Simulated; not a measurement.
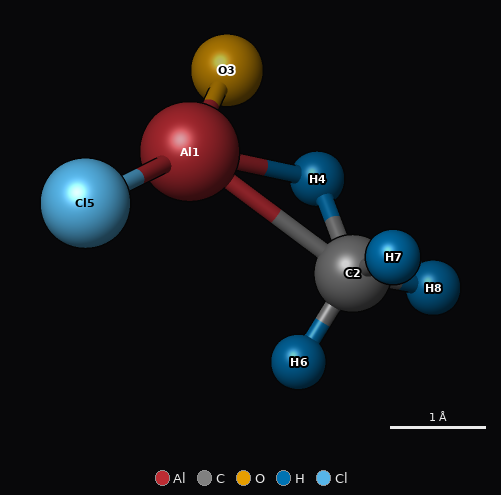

The input geometry (ball-and-stick view, seen at a tilt; atoms are numbered from 1 in the order of the input). Sticks mark near contacts. Bond lengths as drawn: Al–C 2.16 Å, Al–Cl 2.07 Å, Al–H 1.70 Å, Al–O 1.62 Å and C–H 1.09 to 1.29 Å.

**CH4AlClO: single-point calculation**

The run: single-point calculation of CH4AlClO. Method and program: RKS PBE0-D4/def2-TZVPP.

The geometry is a transition state. The reaction was set up to form C2–H4 and to break Al1–C2 and O3–H4 (atoms counted from 1 in the order of the input); sticks are drawn by distance alone. The geometry comes from this level: PBE0-D4/def2-TZVP.

## Output
```
Functional definition: PBE0
  name "PBE0"
  cite "Adamo & Barone, J. Chem. Phys. 110, 6158 (1999) doi:10.1063/1.478522"
  cite "Perdew, Burke & Ernzerhof, Phys. Rev. Lett. 77, 3865 (1996) doi:10.1103/PhysRevLett.77.3865"
  parent pbe
  parameter a = 0.25
  parameter kappa = 0.804
  parameter beta = 0.06672455060314922
  exchange = (1 - a)*pbe_x(kappa = kappa, mu = beta*pi^2/3) + a*exact_x
  correlation = pbe_c(beta = beta)
1192 factors; their error is unknown
mean field evaluation 1: about -22249.5692 eV, gradient 7.7e1 eV
mean field evaluation 2: about -22124.8918 eV, gradient 2.0e2 eV
mean field evaluation 4: about -22260.4984 eV, gradient 1.5e1 eV
mean field evaluation 8: about -22260.9491 eV, gradient 1.5e-1 eV
mean field evaluation 16: about -22260.9888 eV, gradient 2.9e-4 eV
mean field -22260.98880272 eV, -818.0762494597 hartree, gradient 6.1e-5 eV, S^2 0.000000; 0 other end points of the search recorded, 0 dependent functions left out
reference -22260.98883283 eV, -818.0762505663 hartree; 24, 24 occupied and 178, 178 virtual orbitals, 1192 factors
Total energy: -22261.11419997 eV, -818.0808577238 hartree
```

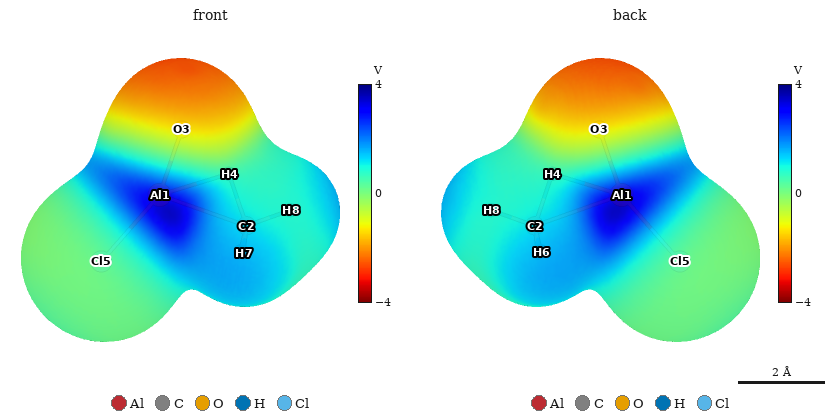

The electrostatic potential painted on the density surface at 0.002 e/bohr³, seen face on and from behind; the colour scale runs from red (negative) to blue (positive). A positive charge is drawn to the negative regions and a negative charge to the positive ones.

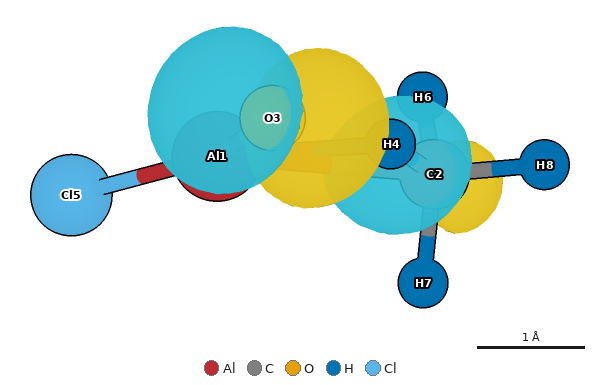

The HOMO at ±0.2 Å⁻³ᐟ² (yellow and cyan are the two phases), seen from the side. Its energy is −7.13 eV.

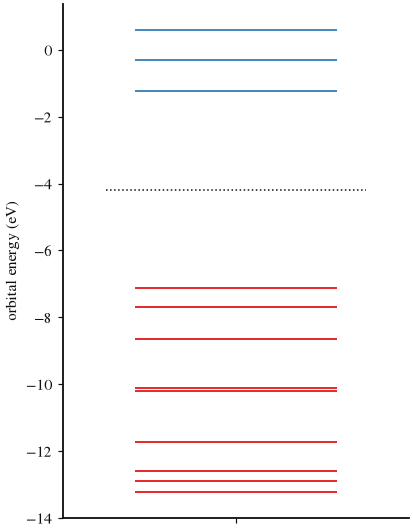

Orbital energies near the frontier; the dotted line parts filled from empty levels, and levels within 0.02 eV of each other stand side by side. Highest filled −7.13 eV, lowest empty −1.23 eV, 5.90 eV apart.

The run was set up as follows.

## Input file
```yaml
crystal:
  periodic: [false, false, false]
  atoms:
    - {symbol: Al, position_ang: [-0.822762, 0.969360, -0.184958]}
    - {symbol: C, position_ang: [0.572947, -0.646451, 0.154041]}
    - {symbol: O, position_ang: [-1.361079, 0.251790, -1.534999]}
    - {symbol: H, position_ang: [-0.266702, -0.510397, -0.810060]}
    - {symbol: Cl, position_ang: [-0.696704, 2.415223, 1.293578]}
    - {symbol: H, position_ang: [0.217902, -0.874353, 1.163367]}
    - {symbol: H, position_ang: [1.461200, -0.009605, 0.200460]}
    - {symbol: H, position_ang: [0.895098, -1.595566, -0.281330]}
basis:
  gaussian: {orbitals: def2-TZVPP}
hamiltonian: {xc: pbe0, dispersion: d4}
output: {orbitals: {seedname: orbitals}}
```

Launched with:
```bash
dft run in.yaml --threads 4 --pin off --events-out ev --progress --plain --max-ram 9574MiB
```

## Results in brief

```csv
quantity,value
outcome,converged
total energy,−22261.1142 eV
mean-field energy,−22260.9888 eV
dispersion energy,−0.1254 eV
SCF solution under orbital rotations,stable
HOMO,−7.13 eV
LUMO,−1.23 eV
hardware,"4 threads of Arm Neoverse V1, 23 GiB of memory available, shared host"
wall time,3.1 s (CPU time 8.9 s)
peak memory,0.42 GiB
```
